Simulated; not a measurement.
## CH₆Si: single-point calculation

- system: CH₆Si
- method: RKS PBE0-D4/def2-TZVPPD

The input adds 2 ghost centres (basis functions without nuclei or electrons, not drawn) at the places of a partner molecule, so the energy is that in the basis of the pair. The geometry: rigid move from PBE0-D4/def2-TZVP.

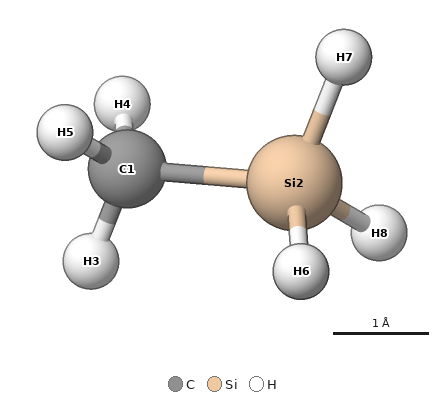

**Figure 1.** The structure (ball-and-stick view, seen at a tilt; atoms are numbered from 1 in the order of the input). Bond lengths as drawn: C–H 1.09 Å, C–Si 1.87 Å and H–Si 1.49 Å.

### The input
```yaml
crystal:
  periodic: [false, false, false]
  atoms:
    - {symbol: C, position_ang: [0.199172, -0.489998, 3.723983]}
    - {symbol: Si, position_ang: [0.270294, -0.061236, 1.904290]}
    - {symbol: H, position_ang: [-0.513520, -1.297534, 3.905391]}
    - {symbol: H, position_ang: [-0.110677, 0.374972, 4.314604]}
    - {symbol: H, position_ang: [1.177899, -0.813888, 4.084827]}
    - {symbol: H, position_ang: [0.690816, -1.243100, 1.103476]}
    - {symbol: H, position_ang: [1.241337, 1.038476, 1.659352]}
    - {symbol: H, position_ang: [-1.065582, 0.377371, 1.416497]}
basis:
  gaussian:
    orbitals: "def2-TZVPPD.json"
    ghost_atoms:
      - {symbol: N, position_ang: [-0.034169, 0.630004, -3.482823]}
      - {symbol: N, position_ang: [-0.625361, 0.108073, -4.234487]}
hamiltonian: {xc: pbe0, dispersion: d4}
```

Run on 4 threads of Arm Neoverse V2, 23 GiB of memory available, shared host.

Launch command:
```bash
dft run in.yaml --threads 4 --pin off --events-out ev --progress --plain --max-ram 9574MiB
```

### Log
```
Functional definition: PBE0
  name "PBE0"
  cite "Adamo & Barone, J. Chem. Phys. 110, 6158 (1999) doi:10.1063/1.478522"
  cite "Perdew, Burke & Ernzerhof, Phys. Rev. Lett. 77, 3865 (1996) doi:10.1103/PhysRevLett.77.3865"
  parent pbe
  parameter a = 0.25
  parameter kappa = 0.804
  parameter beta = 0.06672455060314922
  exchange = (1 - a)*pbe_x(kappa = kappa, mu = beta*pi^2/3) + a*exact_x
  correlation = pbe_c(beta = beta)
1204 factors; their error is unknown
mean field evaluation 1: about -9003.5428 eV, gradient 4.6e1 eV
mean field evaluation 2: about -9001.6711 eV, gradient 5.0e1 eV
mean field evaluation 4: about -9008.3685 eV, gradient 6.6e-1 eV
mean field evaluation 8: about -9008.3767 eV, gradient 1.2e-2 eV
mean field -9008.37674339 eV, -331.0517392227 hartree, gradient 5.6e-5 eV, S^2 0.000000; 0 other end points of the search recorded, 0 dependent functions left out
reference -9008.37677436 eV, -331.0517403607 hartree; 13, 13 occupied and 248, 248 virtual orbitals, 1204 factors
Total energy: -9008.46107882 eV, -331.0548384925 hartree
```

### Results in brief

- outcome: converged
- total energy: −9008.4611 eV
- mean-field energy: −9008.3768 eV
- dispersion energy: −0.0843 eV
- SCF solution under orbital rotations: stable
- wall time: 1.5 s (CPU time 5.4 s)
- peak memory: 0.49 GiB
